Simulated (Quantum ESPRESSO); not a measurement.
Density-of-states run of Pt (part 1 of 2)

Pt (1 atom in the cell), computed with Kohn-Sham DFT of a periodic cell, optB86b-vdW, DFT+U, JTH 2.0 PBE, spin-polarised (Quantum ESPRESSO 7.5).

The structure derives from an entry of the Crystallography Open Database.

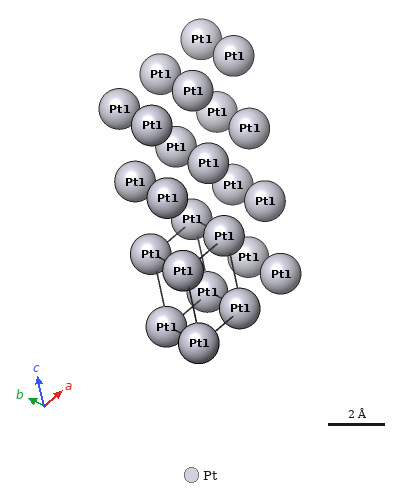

Figure 1. The structure as given in the input (spheres-only view of the reduced cell, repeated 2 × 2 × 3, seen slightly off an axis; atoms are numbered from 1 in the order of the input). An atom can appear more than once, as a periodic image.

## The input
```
&CONTROL
  calculation = 'scf'
  prefix = 'pwscf'
  outdir = './tmp'
  pseudo_dir = './pseudo'
  tprnfor = .true.
  tstress = .true.
  disk_io = 'low'
/
&SYSTEM
  ibrav = 0
  nat = 1
  ntyp = 1
  ecutwfc = 36
  ecutrho = 216
  nbnd = 13
  input_dft = 'vdw-df-ob86'
  occupations = 'smearing'
  smearing = 'fd'
  degauss = 0.00734986
  nspin = 2
  starting_magnetization(1) = 0.05
  tot_magnetization = 1
  starting_ns_eigenvalue(1,1,1) = 1
  starting_ns_eigenvalue(2,1,1) = 1
  starting_ns_eigenvalue(3,1,1) = 1
  starting_ns_eigenvalue(4,1,1) = 1
  starting_ns_eigenvalue(5,1,1) = 1
  starting_ns_eigenvalue(1,2,1) = 0
  starting_ns_eigenvalue(2,2,1) = 0
  starting_ns_eigenvalue(3,2,1) = 1
  starting_ns_eigenvalue(4,2,1) = 1
  starting_ns_eigenvalue(5,2,1) = 1
  nosym = .true.
/
&ELECTRONS
  conv_thr = 2d-10
  electron_maxstep = 120
  mixing_beta = 0.3
/
ATOMIC_SPECIES
Pt   195.0840 Pt.GGA_PBE-JTH.UPF
CELL_PARAMETERS angstrom
  -0.0057770000    1.9840930000    1.9826960000
   1.9574590000    0.0396400000    1.9372790000
   1.9850020000    1.9662190000    0.0120980000
ATOMIC_POSITIONS angstrom
Pt    -0.1359780416   -0.0309434381   -0.1909003632
K_POINTS automatic
8 8 8 0 0 0
HUBBARD {atomic}
U Pt-5d 1.0
```

## File pp_density.in
```
&INPUTPP
  prefix = 'pwscf'
  outdir = './tmp'
  filplot = 'density.dat'
  plot_num = 0
/
&PLOT
  nfile = 1
  filepp(1) = 'density.dat'
  iflag = 3
  output_format = 6
  fileout = 'density.cube'
/
```

## File pp_potential.in
```
&INPUTPP
  prefix = 'pwscf'
  outdir = './tmp'
  filplot = 'potential.dat'
  plot_num = 11
/
&PLOT
  nfile = 1
  filepp(1) = 'potential.dat'
  iflag = 3
  output_format = 6
  fileout = 'potential.cube'
/
```

## File pp_spin.in
```
&INPUTPP
  prefix = 'pwscf'
  outdir = './tmp'
  filplot = 'spin.dat'
  plot_num = 6
/
&PLOT
  nfile = 1
  filepp(1) = 'spin.dat'
  iflag = 3
  output_format = 6
  fileout = 'spin.cube'
/
```

## File nscf.in
```
&CONTROL
  calculation = 'nscf'
  prefix = 'pwscf'
  outdir = './tmp'
  pseudo_dir = './pseudo'
  disk_io = 'low'
/
&SYSTEM
  ibrav = 0
  nat = 1
  ntyp = 1
  ecutwfc = 36
  ecutrho = 216
  nbnd = 13
  input_dft = 'vdw-df-ob86'
  occupations = 'tetrahedra_opt'
  nspin = 2
  starting_magnetization(1) = 0.05
  starting_ns_eigenvalue(1,1,1) = 1
  starting_ns_eigenvalue(2,1,1) = 1
  starting_ns_eigenvalue(3,1,1) = 1
  starting_ns_eigenvalue(4,1,1) = 1
  starting_ns_eigenvalue(5,1,1) = 1
  starting_ns_eigenvalue(1,2,1) = 0
  starting_ns_eigenvalue(2,2,1) = 0
  starting_ns_eigenvalue(3,2,1) = 1
  starting_ns_eigenvalue(4,2,1) = 1
  starting_ns_eigenvalue(5,2,1) = 1
  nosym = .true.
/
&ELECTRONS
  conv_thr = 1d-08
  electron_maxstep = 120
  mixing_beta = 0.3
/
ATOMIC_SPECIES
Pt   195.0840 Pt.GGA_PBE-JTH.UPF
CELL_PARAMETERS angstrom
  -0.0057770000    1.9840930000    1.9826960000
   1.9574590000    0.0396400000    1.9372790000
   1.9850020000    1.9662190000    0.0120980000
ATOMIC_POSITIONS angstrom
Pt    -0.1359780416   -0.0309434381   -0.1909003632
K_POINTS automatic
12 12 12 0 0 0
HUBBARD {atomic}
U Pt-5d 1.0
```

## File dos.in
```
&DOS
  prefix = 'pwscf'
  outdir = './tmp'
  fildos = 'dos.dat'
  Emin = -15
  Emax = 10
  DeltaE = 0.05
/
```

Launch command:
```bash
OMP_NUM_THREADS=1 pw.x -in pw.in > pw.out
OMP_NUM_THREADS=1 pp.x -in pp_density.in > pp_density.out
OMP_NUM_THREADS=1 pp.x -in pp_potential.in > pp_potential.out
OMP_NUM_THREADS=1 pp.x -in pp_spin.in > pp_spin.out
OMP_NUM_THREADS=1 pw.x -in nscf.in > nscf.out
OMP_NUM_THREADS=1 dos.x -in dos.in > dos.out
```

## What the program printed
```
This program is part of the open-source Quantum ESPRESSO suite
     for quantum simulation of materials; please cite
         "P. Giannozzi et al., J. Phys.:Condens. Matter 21 395502 (2009);
         "P. Giannozzi et al., J. Phys.:Condens. Matter 29 465901 (2017);
         "P. Giannozzi et al., J. Chem. Phys. 152 154105 (2020);
          URL
     in publications or presentations arising from this work. More details at

     file Pt.GGA_PBE-JTH.UPF: wavefunction(s)  6S 0S 6P 0P 5D 0D renormalized

     IMPORTANT: XC functional enforced from input :
     Exchange-correlation= VDW-DF-OB86
                           (   1   4  24   0   1   0   0)
     Any further DFT definition will be discarded
     Please, verify this is what you really want

     Message from routine  set_nelup_neldw :
     BEWARE: non-integer number of up and down electrons!

     G-vector sticks info
     --------------------
     sticks:   dense  smooth     PW     G-vecs:    dense   smooth      PW
     Sum         411     271     99                 5455     2967     649

     Using Slab Decomposition

     bravais-lattice index     =            0
     lattice parameter (alat)  =       5.3006  a.u.
     unit-cell volume          =     101.7637 (a.u.)^3
     number of atoms/cell      =            1
     number of atomic types    =            1
     number of electrons       =        10.00 (up:   5.50, down:   4.50)
     number of Kohn-Sham states=           13
     kinetic-energy cutoff     =      36.0000  Ry
     charge density cutoff     =     216.0000  Ry
     scf convergence threshold =      2.0E-10
     mixing beta               =       0.3000
     number of iterations used =            8  plain     mixing
     Exchange-correlation= VDW-DF-OB86
                           (   1   4  24   0   1   0   0)
     Hubbard projectors: atomic
     Hubbard parameters of DFT+U (Dudarev formulation) in eV:
     U(Pt-5d) =  1.0000

     Internal variables: lda_plus_u =T, lda_plus_u_kind = 0

     Internal variables: orbital_resolved =F, hub_pot_fix =F, apply_U = F

     celldm(1)=   5.300586  celldm(2)=   0.000000  celldm(3)=   0.000000
     celldm(4)=   0.000000  celldm(5)=   0.000000  celldm(6)=   0.000000

     crystal axes: (cart. coord. in units of alat)
               a(1) = (  -0.002060   0.707354   0.706856 )
               a(2) = (   0.697859   0.014132   0.690664 )
               a(3) = (   0.707678   0.700982   0.004313 )

     reciprocal axes: (cart. coord. in units 2 pi/alat)
               b(1) = ( -0.708432  0.710884  0.701265 )
               b(2) = (  0.720666 -0.732071  0.734687 )
               b(3) = (  0.700343  0.723982 -0.722452 )

     PseudoPot. # 1 for Pt read from file:
     Pt.GGA_PBE-JTH.UPF
     Pseudo is Projector augmented-wave + core cor, Zval = 10.0
     Generated using ATOMPAW code
     Shape of augmentation charge: SINC**2
     Using radial grid of 1126 points,  6 beta functions with:
                l(1) =   0
                l(2) =   0
                l(3) =   1
                l(4) =   1
                l(5) =   2
                l(6) =   2
     Q(r) pseudized with 0 coefficients

     atomic species   valence    mass     pseudopotential
     Pt               10.00   195.08400     Pt( 1.00)

     Starting magnetic structure
     atomic species   magnetization
     Pt              0.050

     No symmetry found

   Cartesian axes

     site n.     atom                  positions (alat units)
         1        Pt     tau(   1) = (  -0.0484779  -0.0110317  -0.0680584  )

     number of k points=   260  Fermi-Dirac smearing, width (Ry)=  0.0073

     Number of k-points >= 100: set verbosity='high' to print them.

     Dense  grid:     5455 G-vectors     FFT dimensions: (  25,  25,  25)

     Smooth grid:     2967 G-vectors     FFT dimensions: (  24,  20,  24)

     Generating pointlists ...
     new r_m :   0.4006 (alat units)  2.1232 (a.u.) for type    1

     Initial potential from superposition of free atoms

     starting charge       9.9998, renormalised to      10.0000

     %%%%%%%%%%%%%%%%%%%%%%%%%%%%%%%%%%%%%%%%%%%%%%%%%%%%%%%%%%%%%%%%%%%%%%%%
     %                                                                      %
     % You are using vdW-DF, which was implemented by the Thonhauser group. %
     % Please cite the following two papers that made this development      %
     % possible and the two reviews that describe the various versions:     %
     %                                                                      %
     %   T. Thonhauser et al., PRL 115, 136402 (2015).                      %
     %   T. Thonhauser et al., PRB 76, 125112 (2007).                       %
     %   K. Berland et al., Rep. Prog. Phys. 78, 066501 (2015).             %
     %   D.C. Langreth et al., J. Phys.: Condens. Matter 21, 084203 (2009). %
     %                                                                      %
     % If you are calculating stress with vdW-DF, please also cite:         %
     %                                                                      %
     %   R. Sabatini et al., J. Phys.: Condens. Matter 24, 424209 (2012).   %
     %   C.M. Frostenson et al., Electr. Struct. 4, 014001 (2022).          %
     %                                                                      %
     %%%%%%%%%%%%%%%%%%%%%%%%%%%%%%%%%%%%%%%%%%%%%%%%%%%%%%%%%%%%%%%%%%%%%%%%

     %%%%%%%%%%%%%%%%%%%%%%%%%%%%%%%%%%%%%%%%%%%%%%%%%%%%%%%%%%%%%%%%%%%%%%%%
     %                                                                      %
     %  vdW-DF NEWS:                                                        %
     %                                                                      %
     %  * vdW-DF3 is now available. DOI: 10.1021/acs.jctc.0c00471           %
     %    use with input_dft = 'vdW-DF3-opt1' or 'vdW-DF3-opt2'             %
     %                                                                      %
     %  * Unscreened and range-separated hybrid vdW-DF-cx functionals       %
     %    DOI: 10.1063/1.4986522 and 10.1088/1361-648X/ac2ad2               %
     %    use with input_dft = 'vdW-DF-cx0'    and 'vdW-DF-ahcx'            %
     %  * Unscreened and range-separated hybrid vdW-DF2-b86r functionals    %
     %    DOI: 10.1063/1.4986522 and DOI: 10.1103/PhysRevX.12.041003        %
     %    use with input_dft = 'vdW-DF2-br0' and 'vdW-DF2-ahbr'             %
     %                                                                      %
     %%%%%%%%%%%%%%%%%%%%%%%%%%%%%%%%%%%%%%%%%%%%%%%%%%%%%%%%%%%%%%%%%%%%%%%%

     STARTING HUBBARD OCCUPATIONS:

     =================== HUBBARD OCCUPATIONS ===================
     ------------------------ ATOM    1 ------------------------
     Tr[ns(  1)] (up, down, total) =   5.00000  4.00000  9.00000
     Atomic magnetic moment for atom   1 =   1.00000
     SPIN  1
     eigenvalues:
       1.000  1.000  1.000  1.000  1.000
     eigenvectors (columns):
       1.000  0.000  0.000  0.000  0.000
       0.000  1.000  0.000  0.000  0.000
       0.000  0.000  1.000  0.000  0.000
       0.000  0.000  0.000  1.000  0.000
       0.000  0.000  0.000  0.000  1.000
     occupation matrix ns (before diag.):
       1.000  0.000  0.000  0.000  0.000
       0.000  1.000  0.000  0.000  0.000
       0.000  0.000  1.000  0.000  0.000
       0.000  0.000  0.000  1.000  0.000
       0.000  0.000  0.000  0.000  1.000
     SPIN  2
     eigenvalues:
       0.800  0.800  0.800  0.800  0.800
     eigenvectors (columns):
       1.000  0.000  0.000  0.000  0.000
       0.000  1.000  0.000  0.000  0.000
       0.000  0.000  1.000  0.000  0.000
       0.000  0.000  0.000  1.000  0.000
       0.000  0.000  0.000  0.000  1.000
     occupation matrix ns (before diag.):
       0.800  0.000  0.000  0.000  0.000
       0.000  0.800  0.000  0.000  0.000
       0.000  0.000  0.800  0.000  0.000
       0.000  0.000  0.000  0.800  0.000
       0.000  0.000  0.000  0.000  0.800

     Number of occupied Hubbard levels =    9.0000

     Atomic wfc used for Hubbard projectors are NOT orthogonalized

     Starting wfcs are   18 randomized atomic wfcs

     Self-consistent Calculation

     iteration #  1     ecut=    36.00 Ry     beta= 0.30
     Davidson diagonalization with overlap
     ethr =  1.00E-02,  avg # of iterations =  7.9

     =================== HUBBARD OCCUPATIONS ===================
     ------------------------ ATOM    1 ------------------------
     Tr[ns(  1)] (up, down, total) =   4.89708  4.32113  9.21821
     Atomic magnetic moment for atom   1 =   0.57595
     SPIN  1
     eigenvalues:
       0.970  0.973  0.978  0.987  0.989
     eigenvectors (columns):
       0.244  0.085 -0.176  0.570  0.760
       0.003 -0.903 -0.414  0.095 -0.067
       0.732 -0.225  0.574  0.189 -0.218
      -0.238  0.166 -0.096  0.778 -0.549
       0.590  0.316 -0.677 -0.157 -0.264
     occupation matrix ns (before diag.):
       0.987  0.000 -0.002 -0.000 -0.004
       0.000  0.974 -0.001  0.002  0.002
      -0.002 -0.001  0.974  0.004 -0.003
      -0.000  0.002  0.004  0.986  0.001
      -0.004  0.002 -0.003  0.001  0.976
     SPIN  2
     eigenvalues:
       0.826  0.835  0.853  0.900  0.907
     eigenvectors (columns):
      -0.012 -0.136  0.151  0.309  0.929
       0.411 -0.879 -0.208  0.051 -0.107
       0.579  0.089  0.803 -0.050 -0.094
       0.030 -0.070 -0.036 -0.947  0.311
       0.703  0.442 -0.536  0.056  0.142
     occupation matrix ns (before diag.):
       0.904 -0.007 -0.005  0.002  0.009
      -0.007  0.835 -0.005 -0.005 -0.001
      -0.005 -0.005  0.844  0.000 -0.012
       0.002 -0.005  0.000  0.900 -0.000
       0.009 -0.001 -0.012 -0.000  0.837

     Number of occupied Hubbard levels =    9.2182

     WARNING!!! Modifying starting ns matrices according to input values

     =================== HUBBARD OCCUPATIONS ===================
     ------------------------ ATOM    1 ------------------------
     Tr[ns(  1)] (up, down, total) =   5.00000  3.00000  8.00000
     Atomic magnetic moment for atom   1 =   2.00000
     SPIN  1
     eigenvalues:
       1.000  1.000  1.000  1.000  1.000
     eigenvectors (columns):
      -0.327  0.180 -0.548  0.000 -0.748
       0.167 -0.889 -0.425  0.000  0.024
       0.884  0.322 -0.331  0.000 -0.066
       0.288 -0.269  0.640  0.000 -0.660
       0.000  0.000  0.000  1.000  0.000
     occupation matrix ns (before diag.):
       1.000  0.000  0.000  0.000 -0.000
       0.000  1.000 -0.000  0.000  0.000
       0.000 -0.000  1.000 -0.000 -0.000
       0.000  0.000 -0.000  1.000  0.000
      -0.000  0.000 -0.000  0.000  1.000
     SPIN  2
     eigenvalues:
       0.000  0.000  1.000  1.000  1.000
     eigenvectors (columns):
       0.122 -0.061  0.385  0.888 -0.212
       0.969  0.057  0.134 -0.159  0.118
       0.131  0.571 -0.534  0.110 -0.600
       0.076  0.002 -0.627  0.418  0.653
      -0.151  0.817  0.394  0.000  0.394
     occupation matrix ns (before diag.):
       0.981 -0.115  0.019 -0.009  0.068
      -0.115  0.057 -0.160 -0.074  0.099
       0.019 -0.160  0.657 -0.011 -0.447
      -0.009 -0.074 -0.011  0.994  0.010
       0.068  0.099 -0.447  0.010  0.310

     Number of occupied Hubbard levels =    8.0000

     Threshold (ethr) on eigenvalues was too large:
     Diagonalizing with lowered threshold

     Davidson diagonalization with overlap
     ethr =  6.63E-04,  avg # of iterations =  2.6

     total energy              =    -742.82272322 Ry
     estimated scf accuracy    <       0.11607898 Ry

     total magnetization       =     1.00 Bohr mag/cell
     absolute magnetization    =     1.00 Bohr mag/cell

     iteration #  2     ecut=    36.00 Ry     beta= 0.30
     Davidson diagonalization with overlap
     ethr =  1.16E-03,  avg # of iterations =  1.0

     total energy              =    -742.83144388 Ry
     estimated scf accuracy    <       0.03925545 Ry

     total magnetization       =     1.00 Bohr mag/cell
     absolute magnetization    =     1.00 Bohr mag/cell

     iteration #  3     ecut=    36.00 Ry     beta= 0.30
     Davidson diagonalization with overlap
     ethr =  3.93E-04,  avg # of iterations =  2.1

     total energy              =    -742.83970672 Ry
     estimated scf accuracy    <       0.00478485 Ry

     total magnetization       =     1.00 Bohr mag/cell
     absolute magnetization    =     1.00 Bohr mag/cell

     iteration #  4     ecut=    36.00 Ry     beta= 0.30
     Davidson diagonalization with overlap
     ethr =  4.78E-05,  avg # of iterations =  3.9
```

Time and hardware: the Quantum ESPRESSO run behind this needed 10 min (wall time) on one thread of Intel Xeon at 2.6 GHz (Ice Lake). The host was shared with other jobs.
